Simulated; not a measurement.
# Magnetic order in a calculation of MnF₃

MnF₃ (space group C2/c, No. 15). Collinear spins, r²SCAN+U. Red arrows stand for moments up, blue ones for moments down; the arrows' direction in space is only a way to draw them. Other atoms are drawn small. Thin lines mark a cell that repeats in the calculation.

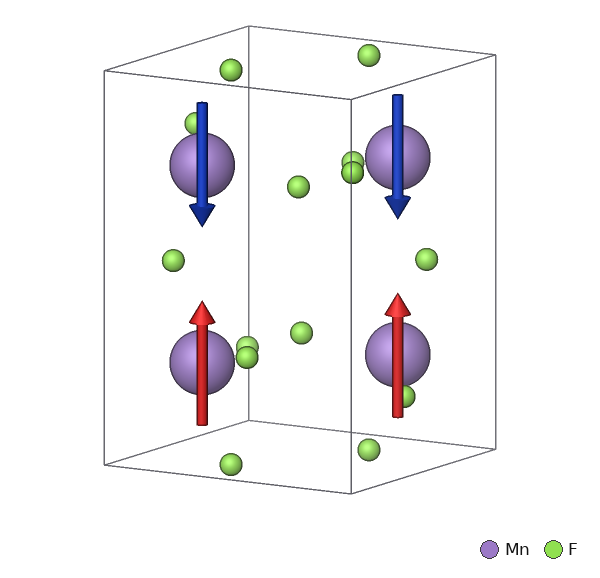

The Mn atoms carry 3.25 μB each, as the program attributes them to the atoms. Counted once each, as many moments point up as down, so the order is antiferromagnetic. Seen from any one Mn atom, both Mn at 3.63 Å are antiparallel; all four Mn at 3.73 Å are parallel; both Mn at 5.04 Å are parallel. Whether this order is the lowest in energy takes runs of other orders to tell.

Cost of the run (SCF, r2SCAN+U, spin-polarised, MnF3, 16 atoms, k-mesh 4×8×8, cutoff 500 eV): 2.1 min of wall time on 4 threads of AMD EPYC 7B13 (Zen 3), shared host.
